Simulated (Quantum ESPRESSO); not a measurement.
# CoTe₂: crystal structure

CoTe₂ in the cubic space group Pa3̄, with a = 6.346 Å. The picture shows the structure after relaxing cell and atoms with PBEsol+U in Quantum ESPRESSO.

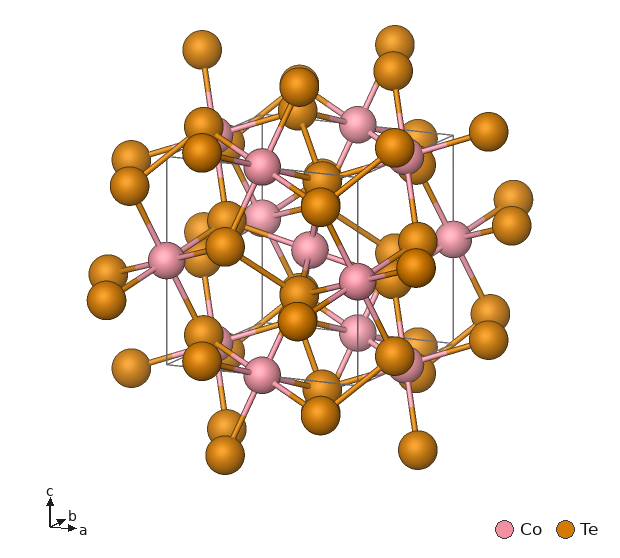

The frame is the conventional cell. Atoms beyond the cell are drawn where they complete the neighbours of those inside.

Around each Co lie six Te, at the corners of a distorted octahedron, 2.62 Å away. The CoTe₆ octahedra share corners with one another. Each Te is bound to three Co and one Te. Taken together, the bonds run through the whole crystal in three dimensions.

The conventional cell holds 4 formula units in 255.6 Å³, which makes a density of 8.16 g/cm³. CoTe₂ normally takes another structure (P3̄m1).

Measured cost: 17 min on 4 MPI ranks of Arm Neoverse V2, shared host (Quantum ESPRESSO's pw.x, cell relaxation, PBEsol+U, spin-polarised, CoTe2, 12 atoms, k-mesh 4×4×4, cutoff 612.3 eV).

[This study's Quantum ESPRESSO runs used version 7.5.]
